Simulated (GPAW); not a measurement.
**NbInO4 (P2/c): changed settings of a GW run in GPAW**

What do changed inputs do to GW on NbInO4 (P2/c)?

Calculated with GPAW 26.7.0; LDA and many-body steps on it, plane waves.

**1. Set-up**

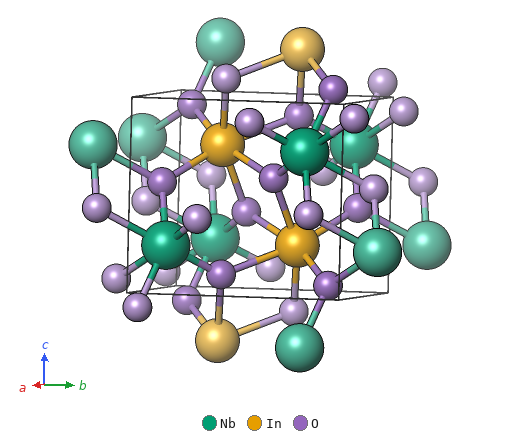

The starting structure, seen slightly off an axis (niobium teal, indium orange, oxygen purple). Some periodic images of atoms are drawn too.

Structure file:

```xyz
12
Lattice="4.8355 0.0000 0.0000 0.0000 5.7709 0.0000 -0.1014 0.0000 5.1430" Properties=species:S:1:pos:R:3 pbc="T T T"
Nb   -0.0254    1.0266    1.2857
Nb   -0.0761    4.7443    3.8572
In    2.3924    3.9386    1.2857
In    2.3417    1.8323    3.8572
O     1.1658    3.5664    4.6338
O     3.5175    3.5664    3.0807
O     3.5682    2.2045    0.5092
O     1.2166    2.2045    2.0623
O     1.0049    5.1823    2.2526
O     3.7799    5.1823    0.3189
O     3.7292    0.5886    2.8904
O     0.9541    0.5886    4.8241
```

The cell and positions come from the Crystallography Open Database and are kept as given unless a step says otherwise.

**2. Base**

This step: GPAW 26.7.0; G0W0 on LDA, plane waves, PAW.

G0W0 replaces the xc potential by the self-energy, built once from these orbitals. Only a window of levels is corrected, while the sums run over the empty bands that the input names.

Contents of run.py:

```python
import json
import numpy as np
from gpaw.mpi import world
from gpaw.response.g0w0 import G0W0

gw = G0W0('full.gpw',
    filename='gw',
    kpts=[0, 3, 6, 9],
    bands=(48, 52),
    ecut=50,
    nbands=115,
    integrate_gamma='WS',
    ppa=True)
gw.calculate()
res = {mode: {k: v for k, v in r.items() if k != 'sigma_eskwn'}
       for mode, r in gw.all_results.items()}

if world.rank == 0:
    with open('result.json', 'w') as f:
        json.dump(res, f, default=lambda x: x.tolist())
```

Launch:

```sh
$ mpirun -n 4 gpaw python run.py
```

Numbers of over 12 decimals in the logs are rounded to 6 here.

Log:

```text
Using integrator: PointIntegrator
FrequencyGridDescriptor(from 0.000+0.000j to 0.000+27.211j eV, 2 points)
Nonperiodic BCs:  [False False False]
Using integrator: PointIntegrator
FrequencyGridDescriptor(from 0.000+0.000j to 0.000+27.211j eV, 2 points)
Nonperiodic BCs:  [False False False]
  ___  _ _ _
 |   || | | |
 | | || | | |
 |__ ||_____|
 |___|

BZ k-points: Symmetries present (total): 2

  [... matrices ...]
32 k-points: 4 x 2 x 4 Monkhorst-Pack grid + [1/8,1/4,1/8]
20 k-points in the irreducible part of the Brillouin zone
       k-points in crystal coordinates                weights
   0:     0.00000000    0.00000000    0.00000000          1/32
   1:     0.00000000    0.00000000    0.25000000          2/32
   2:     0.00000000    0.00000000    0.50000000          1/32
   3:     0.00000000    0.50000000    0.00000000          1/32
   4:     0.00000000    0.50000000    0.25000000          2/32
   5:     0.00000000    0.50000000    0.50000000          1/32
   6:     0.25000000    0.00000000   -0.25000000          2/32
   7:     0.25000000    0.00000000    0.00000000          2/32
   8:     0.25000000    0.00000000    0.25000000          2/32
   9:     0.25000000    0.00000000    0.50000000          2/32
          ...
  19:     0.50000000    0.50000000    0.50000000          1/32

Distributing spins, k-points and bands (1 x 4 x 4) over 4 processes
Number of blocks: 1

Quasi particle states:
k-points (IBZ indices): [0, 3, 6, 9]
Band range: (48, 52)
  [... matrices ...]
Computational parameters:
Plane wave cut-off: 50 eV
Number of bands: 115
Coulomb cutoff: None
Broadening: 0.1 eV

fxc modes: GW
Kernel: RPA
Using Godby-Needs plasmon-pole approximation:
  Fitting energy: i*E0, E0 = 1.000 Hartree
Summing all q:

Calculating screened Coulomb potential
No Coulomb truncation
FrequencyGridDescriptor(from 0.000+0.000j to 0.000+27.211j eV, 2 points)
Removing empty qpoint cache files...

Calculating chi0 body with:
    Ground state adapter containing:
    Number of spins: 1
    Number of kpoints: 32
    Number of irreducible kpoints: 20
    Number of completely occupied states: 50
    Number of partially occupied states: 50
    Occupied states memory: 22.430419921875 M / cpu

    Linear response parametrization:
    q_c: [0.0, 0.0, 0.0]
    Number of frequency points: 2
    Planewave cutoff: 50.0
    Number of bands: 115
    Number of planewaves: 119
    Broadening (eta): 1e-06
    comm.size: 4
    kncomm.size: 4
    blockcomm.size: 1

    Memory estimate of potentially large arrays:
        chi0_wGG: 0.432159 M / cpu
Integrating chi0 body.

Symmetries of q_c:
    Direct symmetries (Uq -> q): 2
    Indirect symmetries (TUq -> q): 0
In total 2 allowed symmetries.

  [... matrices ...]
20 groups of equivalent kpoints. 37.5% reduction.

Integral kind: response function
Integrating chi0 head and wings.

Symmetries of q_c:
    Direct symmetries (Uq -> q): 2
    Indirect symmetries (TUq -> q): 0
In total 2 allowed symmetries.

  [... matrices ...]
20 groups of equivalent kpoints. 37.5% reduction.

Integral kind: response function wings

Calculating chi0 body with:
    Ground state adapter containing:
    Number of spins: 1
    Number of kpoints: 32
    Number of irreducible kpoints: 20
    Number of completely occupied states: 50
    Number of partially occupied states: 50
    Occupied states memory: 22.430419921875 M / cpu

    Linear response parametrization:
[... the further q-points ...]

Results:
f:      Occupation numbers
eps:     KS-eigenvalues [eV]
vxc:     KS vxc [eV]
exx:     Exact exchange [eV]
sigma:   Self-energies [eV]
dsigma:  Self-energy derivatives
Z:       Renormalization factors
qp:      QP-energies [eV]

k-point 0 (0): (0.000, 0.000, 0.000)                GW
band       f     eps     vxc     exx   sigma  dsigma       Z      qp
                                                                   GW
  48   1.000   4.957 -20.875 -25.784   5.090  -0.296   0.772   5.096
  49   1.000   4.994 -20.841 -25.920   5.204  -0.299   0.770   5.090
  50   0.000   8.619 -19.519 -13.612  -3.178  -0.226   0.816  10.845
  51   0.000   9.060 -19.432 -13.800  -3.087  -0.223   0.817  11.141

k-point 1 (3): (0.000, 0.500, 0.000)                GW
band       f     eps     vxc     exx   sigma  dsigma       Z      qp
                                                                   GW
  48   1.000   4.768 -20.573 -25.540   5.082  -0.299   0.770   4.856
  49   1.000   5.079 -21.656 -26.410   4.965  -0.289   0.776   5.243
[...]
k-point 2 (6): (0.250, 0.000, -0.250)                GW
band       f     eps     vxc     exx   sigma  dsigma       Z      qp
                                                                   GW
[...]
k-point 3 (9): (0.250, 0.000, 0.500)                GW
band       f     eps     vxc     exx   sigma  dsigma       Z      qp
                                                                   GW
[...]
49   1.000   4.954 -20.900 -25.824   5.082  -0.296   0.772   5.076
  50   0.000   8.371 -19.266 -13.288  -3.279  -0.219   0.820  10.584
  51   0.000   9.012 -20.151 -13.928  -3.428  -0.228   0.814  11.287
```

The job ended after 4.3 min (4 MPI ranks of Arm Neoverse V1, shared host; peak memory 2.6 GiB; 17 min of CPU time).

Numbers from this step:

```yaml
g0w0_gap_on_the_mesh: 5.307 eV
least_direct_g0w0_gap_on_the_computed_points: 5.506 eV
z_at_the_valence_top: 0.7732
z_at_the_conduction_bottom: 0.8203
starting_gap_on_the_mesh: 3.239 eV
k_of_the_valence_top: 0.25, 0, -0.25
k_of_the_conduction_bottom: 0.25, 0, 0.5
```

The gap on the mesh goes from 3.24 eV to 5.31 eV, a correction of +2.07 eV.

**3. Fewer bands**

Edit run.py of step 2 so:

```diff
@@ -10,3 +10,3 @@
     ecut=50,
-    nbands=115,
+    nbands=70,
     integrate_gamma='WS',
```

Launch:

```sh
$ mpirun -n 4 gpaw python run.py
```

Log:

```text
Using integrator: PointIntegrator
FrequencyGridDescriptor(from 0.000+0.000j to 0.000+27.211j eV, 2 points)
Nonperiodic BCs:  [False False False]
Using integrator: PointIntegrator
FrequencyGridDescriptor(from 0.000+0.000j to 0.000+27.211j eV, 2 points)
Nonperiodic BCs:  [False False False]
  ___  _ _ _
 |   || | | |
 | | || | | |
 |__ ||_____|
 |___|

BZ k-points: Symmetries present (total): 2

  [... matrices ...]
32 k-points: 4 x 2 x 4 Monkhorst-Pack grid + [1/8,1/4,1/8]
20 k-points in the irreducible part of the Brillouin zone
       k-points in crystal coordinates                weights
   0:     0.00000000    0.00000000    0.00000000          1/32
   1:     0.00000000    0.00000000    0.25000000          2/32
   2:     0.00000000    0.00000000    0.50000000          1/32
[...]
9:     0.25000000    0.00000000    0.50000000          2/32
          ...
  19:     0.50000000    0.50000000    0.50000000          1/32

Distributing spins, k-points and bands (1 x 4 x 4) over 4 processes
Number of blocks: 1

Quasi particle states:
k-points (IBZ indices): [0, 3, 6, 9]
Band range: (48, 52)
  [... matrices ...]
Computational parameters:
Plane wave cut-off: 50 eV
Number of bands: 70
Coulomb cutoff: None
Broadening: 0.1 eV

fxc modes: GW
Kernel: RPA
Using Godby-Needs plasmon-pole approximation:
  Fitting energy: i*E0, E0 = 1.000 Hartree
Summing all q:

Calculating screened Coulomb potential
No Coulomb truncation
FrequencyGridDescriptor(from 0.000+0.000j to 0.000+27.211j eV, 2 points)
Removing empty qpoint cache files...

Calculating chi0 body with:
    Ground state adapter containing:
    Number of spins: 1
    Number of kpoints: 32
    Number of irreducible kpoints: 20
    Number of completely occupied states: 50
[...]
20 groups of equivalent kpoints. 37.5% reduction.

Integral kind: response function
Integrating chi0 head and wings.

Symmetries of q_c:
    Direct symmetries (Uq -> q): 2
    Indirect symmetries (TUq -> q): 0
In total 2 allowed symmetries.

  [... matrices ...]
20 groups of equivalent kpoints. 37.5% reduction.

Integral kind: response function wings

Calculating chi0 body with:
    Ground state adapter containing:
    Number of spins: 1
    Number of kpoints: 32
    Number of irreducible kpoints: 20
    Number of completely occupied states: 50
    Number of partially occupied states: 50
    Occupied states memory: 22.430419921875 M / cpu

    Linear response parametrization:
[... the further q-points ...]

Results:
f:      Occupation numbers
eps:     KS-eigenvalues [eV]
vxc:     KS vxc [eV]
exx:     Exact exchange [eV]
sigma:   Self-energies [eV]
dsigma:  Self-energy derivatives
Z:       Renormalization factors
qp:      QP-energies [eV]

k-point 0 (0): (0.000, 0.000, 0.000)                GW
band       f     eps     vxc     exx   sigma  dsigma       Z      qp
                                                                   GW
  48   1.000   4.957 -20.875 -25.784   5.151  -0.344   0.744   5.137
  49   1.000   4.994 -20.841 -25.920   5.246  -0.350   0.741   5.118
  50   0.000   8.619 -19.519 -13.612  -2.584  -0.253   0.798  11.271
[...]
k-point 1 (3): (0.000, 0.500, 0.000)                GW
band       f     eps     vxc     exx   sigma  dsigma       Z      qp
                                                                   GW
[...]
k-point 2 (6): (0.250, 0.000, -0.250)                GW
band       f     eps     vxc     exx   sigma  dsigma       Z      qp
                                                                   GW
[...]
k-point 3 (9): (0.250, 0.000, 0.500)                GW
band       f     eps     vxc     exx   sigma  dsigma       Z      qp
                                                                   GW
[...]
50   0.000   8.371 -19.266 -13.288  -2.643  -0.244   0.804  11.052
  51   0.000   9.012 -20.151 -13.928  -2.831  -0.259   0.794  11.705
```

Elapsed: 1.8 min, on 4 MPI ranks; peak memory 2.6 GiB; 7.2 min of CPU time.

Numbers from this step:

```yaml
g0w0_gap_on_the_mesh: 5.739 eV
least_direct_g0w0_gap_on_the_computed_points: 5.923 eV
z_at_the_valence_top: 0.7464
z_at_the_conduction_bottom: 0.8040
starting_gap_on_the_mesh: 3.239 eV
k_of_the_valence_top: 0.25, 0, -0.25
k_of_the_conduction_bottom: 0.25, 0, 0.5
```

**4. Low response cutoff**

Edit run.py of step 3 so:

```diff
@@ -9,4 +9,4 @@
     bands=(48, 52),
-    ecut=50,
-    nbands=70,
+    ecut=30,
+    nbands=115,
     integrate_gamma='WS',
```

Launch:

```sh
$ mpirun -n 4 gpaw python run.py
```

Log:

```text
Using integrator: PointIntegrator
FrequencyGridDescriptor(from 0.000+0.000j to 0.000+27.211j eV, 2 points)
Nonperiodic BCs:  [False False False]
Using integrator: PointIntegrator
FrequencyGridDescriptor(from 0.000+0.000j to 0.000+27.211j eV, 2 points)
Nonperiodic BCs:  [False False False]
  ___  _ _ _
 |   || | | |
 | | || | | |
 |__ ||_____|
 |___|

BZ k-points: Symmetries present (total): 2

  [... matrices ...]
32 k-points: 4 x 2 x 4 Monkhorst-Pack grid + [1/8,1/4,1/8]
20 k-points in the irreducible part of the Brillouin zone
       k-points in crystal coordinates                weights
   0:     0.00000000    0.00000000    0.00000000          1/32
   1:     0.00000000    0.00000000    0.25000000          2/32
   2:     0.00000000    0.00000000    0.50000000          1/32
[...]
9:     0.25000000    0.00000000    0.50000000          2/32
          ...
  19:     0.50000000    0.50000000    0.50000000          1/32

Distributing spins, k-points and bands (1 x 4 x 4) over 4 processes
Number of blocks: 1

Quasi particle states:
k-points (IBZ indices): [0, 3, 6, 9]
Band range: (48, 52)
  [... matrices ...]
Computational parameters:
Plane wave cut-off: 30 eV
Number of bands: 115
Coulomb cutoff: None
Broadening: 0.1 eV

fxc modes: GW
Kernel: RPA
Using Godby-Needs plasmon-pole approximation:
  Fitting energy: i*E0, E0 = 1.000 Hartree
Summing all q:

Calculating screened Coulomb potential
No Coulomb truncation
FrequencyGridDescriptor(from 0.000+0.000j to 0.000+27.211j eV, 2 points)
Removing empty qpoint cache files...

Calculating chi0 body with:
    Ground state adapter containing:
    Number of spins: 1
    Number of kpoints: 32
    Number of irreducible kpoints: 20
    Number of completely occupied states: 50
[...]
20 groups of equivalent kpoints. 37.5% reduction.

Integral kind: response function
Integrating chi0 head and wings.

Symmetries of q_c:
    Direct symmetries (Uq -> q): 2
    Indirect symmetries (TUq -> q): 0
In total 2 allowed symmetries.

  [... matrices ...]
20 groups of equivalent kpoints. 37.5% reduction.

Integral kind: response function wings

Calculating chi0 body with:
    Ground state adapter containing:
    Number of spins: 1
    Number of kpoints: 32
    Number of irreducible kpoints: 20
    Number of completely occupied states: 50
    Number of partially occupied states: 50
    Occupied states memory: 22.430419921875 M / cpu

    Linear response parametrization:
[... the further q-points ...]

Results:
f:      Occupation numbers
eps:     KS-eigenvalues [eV]
vxc:     KS vxc [eV]
exx:     Exact exchange [eV]
sigma:   Self-energies [eV]
dsigma:  Self-energy derivatives
Z:       Renormalization factors
qp:      QP-energies [eV]

k-point 0 (0): (0.000, 0.000, 0.000)                GW
band       f     eps     vxc     exx   sigma  dsigma       Z      qp
                                                                   GW
  48   1.000   4.957 -20.875 -25.784   4.712  -0.274   0.785   4.802
  49   1.000   4.994 -20.841 -25.920   4.824  -0.278   0.783   4.794
  50   0.000   8.619 -19.519 -13.612  -3.281  -0.219   0.821  10.774
[...]
k-point 1 (3): (0.000, 0.500, 0.000)                GW
band       f     eps     vxc     exx   sigma  dsigma       Z      qp
                                                                   GW
[...]
k-point 2 (6): (0.250, 0.000, -0.250)                GW
band       f     eps     vxc     exx   sigma  dsigma       Z      qp
                                                                   GW
[...]
k-point 3 (9): (0.250, 0.000, 0.500)                GW
band       f     eps     vxc     exx   sigma  dsigma       Z      qp
                                                                   GW
[...]
50   0.000   8.371 -19.266 -13.288  -3.362  -0.213   0.824  10.527
  51   0.000   9.012 -20.151 -13.928  -3.515  -0.221   0.819  11.229
```

The job ended after 4.1 min (4 MPI ranks; peak memory 2.6 GiB; 16 min of CPU time).

This step gave:

```yaml
g0w0_gap_on_the_mesh: 5.537 eV
least_direct_g0w0_gap_on_the_computed_points: 5.735 eV
z_at_the_valence_top: 0.7865
z_at_the_conduction_bottom: 0.8244
starting_gap_on_the_mesh: 3.239 eV
k_of_the_valence_top: 0.25, 0, -0.25
k_of_the_conduction_bottom: 0.25, 0, 0.5
```

**5. Fit frequency of the plasmon pole**

Edit run.py of step 4 so:

```diff
@@ -9,6 +9,7 @@
     bands=(48, 52),
-    ecut=30,
+    ecut=50,
     nbands=115,
     integrate_gamma='WS',
-    ppa=True)
+    ppa=True,
+    E0=5.0)
 gw.calculate()
```

Launch:

```sh
$ mpirun -n 4 gpaw python run.py
```

Log:

```text
Using integrator: PointIntegrator
FrequencyGridDescriptor(from 0.000+0.000j to 0.000+5.000j eV, 2 points)
Nonperiodic BCs:  [False False False]
Using integrator: PointIntegrator
FrequencyGridDescriptor(from 0.000+0.000j to 0.000+5.000j eV, 2 points)
Nonperiodic BCs:  [False False False]
  ___  _ _ _
 |   || | | |
 | | || | | |
 |__ ||_____|
 |___|

BZ k-points: Symmetries present (total): 2

  [... matrices ...]
32 k-points: 4 x 2 x 4 Monkhorst-Pack grid + [1/8,1/4,1/8]
20 k-points in the irreducible part of the Brillouin zone
[...]
GW
[...]
k-point 2 (6): (0.250, 0.000, -0.250)                GW
band       f     eps     vxc     exx   sigma  dsigma       Z      qp
                                                                   GW
[...]
k-point 3 (9): (0.250, 0.000, 0.500)                GW
band       f     eps     vxc     exx   sigma  dsigma       Z      qp
                                                                   GW
[...]
50   0.000   8.371 -19.266 -13.288  -3.282  -0.283   0.779  10.471
  51   0.000   9.012 -20.151 -13.928  -3.467  -0.299   0.770  11.133
```

Wall time 4.3 min (4 MPI ranks); peak memory 2.6 GiB.

Numbers from this step:

| Quantity | Value |
| --- | --- |
| G0W0 gap on the mesh | 5.209 eV |
| least direct G0W0 gap on the computed points | 5.393 eV |
| starting gap on the mesh | 3.239 eV |
| k of the valence top | 0.25, 0, -0.25 |
| k of the conduction bottom | 0.25, 0, 0.5 |

Against G0W0 in GPAW (4×2×4 mesh, 115 bands, screening to 50 eV, Godby-Needs plasmon pole), the gap moves by −0.097 eV.

(Continued in part 2 of 2.)

[Paths, hosts, dates, memory and timing lines, banners, echoed tables and standing remarks are left out of the program output.]

[Logs are printed without paths, hosts, clocks, repeated set-up lines and the standing remarks that a program may print on its own settings, such as how far it seeks lower states.]

[Runs of the session that timed out or met a known fault of the program may be left out.]

[Hosts, paths, dates, database ids (printed as entryN), source tags and the programs' standing remarks are cut or masked in the printed files.]
